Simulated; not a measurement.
# GaHCl₂ (singlet): trial inputs and their diagnosis

2 inputs are run for GaHCl₂ (singlet) as typed; the log has to tell whether the result can be used and what must change.

The runs use an electronic-structure code, Gaussian basis; the settings change from run to run.

8 further runs of the same task are left out: 2 for a known fault of the program, 2 that didn't finish, 4 set aside as unsound or not needed.

### Step 1. The geometry

The geometry is a PBE0/def2-TZVP stationary point (not a proven minimum). No spin-orbit coupling is included. The filled d shell of Ga may be among the frozen orbitals whatever the setting's name suggests; the logs give the count.

4 atoms, charge 0, spin multiplicity 1.

Atoms are counted from 1 here; the program's logs count them from 0.

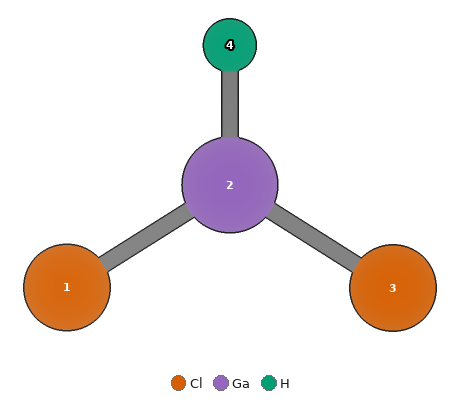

The geometry (chlorine orange, gallium purple, hydrogen teal); atoms are numbered from 1 in the order of the file.

### Step 2. Attempt 1

The input, in.yaml:

```yaml
crystal:
  periodic: [false, false, false]
  atoms:
    - {symbol: Cl, position_ang: [0.000000, -0.579616, 1.798512]}
    - {symbol: Ga, position_ang: [0.000000, 0.559032, 0.000000]}
    - {symbol: Cl, position_ang: [0.000000, -0.579616, -1.798512]}
    - {symbol: H, position_ang: [0.000000, 2.104198, 0.000000]}
basis:
  gaussian: {orbitals: STO-3G}
magnetization: {spin_polarized: false}
correlation: {method: mp2, frozen_orbitals: {Cl: 9}}
output: {forces: true}
```

Launch:

```bash
$ dft run in.yaml --threads 1 --pin off --events-out ev --progress --plain --max-ram 2393MiB
```

Log:

```text
Functional definition: HF
  name "HF"
  cite "Fock, Z. Phys. 61, 126 (1930) doi:10.1007/BF01340294"
  parent pbe
  exchange = exact_x
  correlation = 0
Error: "frozen_orbitals" has no count for Ga
```

It took 0.07 s on 1 thread of Intel Xeon at 2.70GHz, shared host.

**Diagnosis.** The run was refused. The frozen-orbital counts are incomplete or too large. Fix: leave frozen_orbitals out, or give each element a count that its core has.

### Step 3. Attempt 2

The input, in.yaml:

```yaml
crystal:
  periodic: [false, false, false]
  atoms:
    - {symbol: Cl, position_ang: [0.000000, 0.859032, 0.300000]}
    - {symbol: Ga, position_ang: [0.000000, 0.559032, 0.000000]}
    - {symbol: Cl, position_ang: [0.000000, -0.579616, -1.798512]}
    - {symbol: H, position_ang: [0.000000, 2.104198, 0.000000]}
basis:
  gaussian: {orbitals: cc-pVDZ}
magnetization: {spin_polarized: false}
correlation: {method: bccd, electrons: outside_noble_gas}
scf: {lower_state_search: full}
```

Same command.

Log, shortened:

```text
Functional definition: HF
  name "HF"
  cite "Fock, Z. Phys. 61, 126 (1930) doi:10.1007/BF01340294"
  parent pbe
[...]
778 factors; integrals over basis functions are off by at most 9.1e-4 eV
[...]
a density is far from that of the atoms, so the factors are made again for it
887 factors; integrals over basis functions are off by at most 3.5e-4 eV
[...]
mean field -75470.57402615 eV, -2773.4924396685 hartree, gradient 6.5e-6 eV, S^2 0.000000; 9 other end points of the search recorded, 0 dependent functions left out; unrestricted orbitals would lower it
determinant -75470.57402615 eV, -2773.4924396685 hartree, with singles and doubles -75478.08632517 eV, -2773.7685115654 hartree
determinant -75470.16285009 eV, -2773.4773292270 hartree, with singles and doubles -75477.83675073 eV, -2773.7593398741 hartree
determinant -75468.51507914 eV, -2773.4167747616 hartree, with singles and doubles -75476.25209433 eV, -2773.7011048254 hartree
determinant -75470.57402615 eV, -2773.4924396685 hartree, with singles and doubles -75478.09132253 eV, -2773.7686952152 hartree
determinant -75470.16285009 eV, -2773.4773292270 hartree, with singles and doubles -75477.83906345 eV, -2773.7594248649 hartree
unrestricted determinant -75471.69549368 eV, -2773.5336528401 hartree, S^2 1.0053
24 core orbitals not correlated, not the lowest: weight in the atoms' cores, before any rotation towards them, 0.095 or more for the frozen orbitals, at most 0.093 for the correlated occupied ones
reference -75470.57402615 eV, -2773.4924396685 hartree; 9, 9 occupied and 35, 35 virtual orbitals, 887 factors
second order -6.70609274 eV of doubles, -0.00000000 eV of singles
cycle   1  -7.50883766 eV  change    8.5e-3 eV  update   8.1e-3
[...]
cycle   9  -7.50735698 eV  change    5.2e-6 eV  update   1.6e-5
Total energy: -75478.08138313 eV, -2773.7683299490 hartree
```

It took 23 s on 1 thread of Intel Xeon at 2.70GHz, shared host.

**Diagnosis.** The run converged, which proves nothing about the input. One atom lies on top of another. The shortest distance is 0.42 Å, against 1.55 Å in the geometry of step 1. Its energy belongs to another geometry. Fix: restore its position.

### Step 4. Summary

| attempt | level | ended | cause | time |
| --- | --- | --- | --- | --- |
| 1 | MP2 on RHF/STO-3G | refused | the frozen-orbital counts are incomplete or too large | 0.07 s |
| 2 | BCCD on RHF/cc-pVDZ | converged | one atom lies on top of another | 23 s |

1 refused, 1 converged. The input that converges on a wrong geometry or spin is the dangerous one: no error points at it, so geometry and ⟨S²⟩ have to be checked.
